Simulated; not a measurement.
# ZnFe₃C: spin-wave dispersion

ZnFe₃C, cubic, space group Pm3̄m (No. 221), with a = 3.773 Å. Magnons computed with PBEsol, from exchange couplings between the atomic moments.

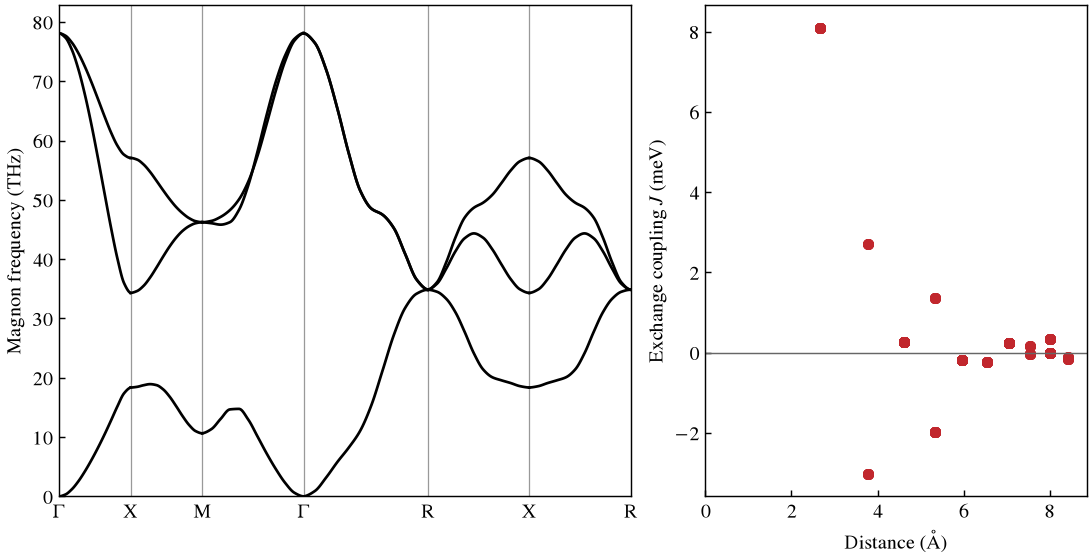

The order computed is ferromagnetic, with moments of 1.34 μB on Fe. It is the lowest of the few orders that were tried for this material, which needn't be the order found in nature. Three branches, one for each magnetic atom of the cell, reach up to 78.10 THz, at Γ. From Γ towards X the energy starts as the square of the wavevector, as it should in a ferromagnet. The right-hand panel shows the strongest couplings. The largest, 8.1 meV between Fe atoms 2.67 Å apart, favours parallel moments. Energies are minus the sum of J e·e′ over all pairs, each counted twice, with unit vectors e. The energy of a magnon is set by couplings divided by the moment that turns. Here that is 1.4 μB an atom, more than the 1.3 μB inside the region counted as the atom: part of the spin density lies outside it. Spin–orbit coupling, which would open a small gap at Γ, and the damping by electron–hole excitations are left out. In a metal that damping can wash out the upper part of the spectrum.

The run says nothing on whether this crystal structure is the stable one.

Measured cost: 12 min on 4 threads of Arm Neoverse V1, shared host (SCF, exchange couplings and bands, from a saved state, PBEsol, spin-polarised, ZnFe3C, 5 atoms, k-mesh 10×10×10, cutoff 420 eV). The earlier runs whose files it reads are not counted.
